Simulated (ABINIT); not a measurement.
# Electron bands of ZnCl₂

ZnCl₂ (space group P4₂/nmc, No. 137), a = 3.700 Å and c = 10.670 Å. The plot shows bands computed with LDA in ABINIT (a plane-wave cutoff of 816 eV). Dots are the computed points. Zero is the top of the valence band.

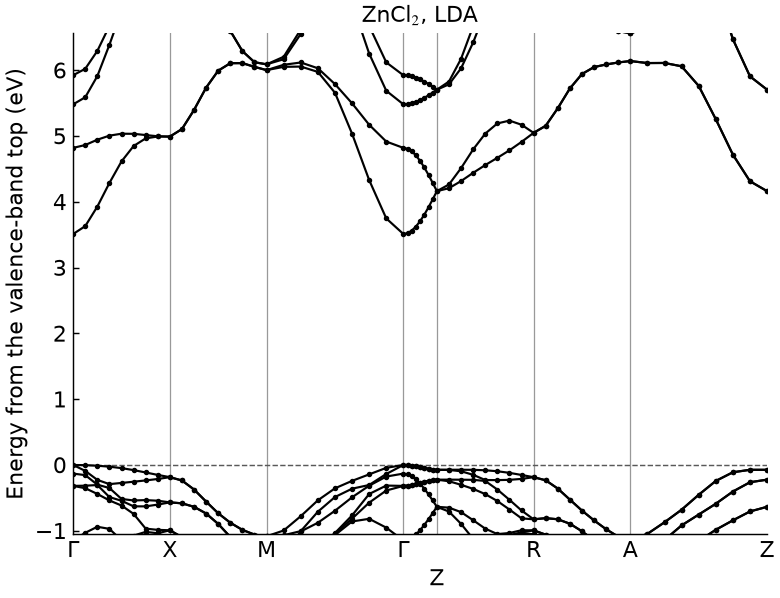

## Questions

1. Where on the path does the valence band peak?
2. Where is the bottom of the conduction band?
3. Is the gap on this path direct, and how large is it?

## Answers

1. At Γ.
2. At Γ.
3. Direct, 3.51 eV.

LDA as a rule gives too small a gap, so the measured one is probably larger.

Measured cost of this study's runs, whether or not they are used above (ABINIT, LDA, ZnCl2, 6 atoms, cutoff 30 Ha), all on 4 MPI ranks of Intel Xeon Platinum 8259CL at 2.50GHz (Skylake/Cascade Lake), shared host:

| run | k-mesh | wall time |
| --- | --- | --- |
| SCF | 6×6×2 | 3.7 min |
| bands | – | 5.5 min |

Each time is that of one step. Some steps read the files of earlier runs, which need not all be listed here.
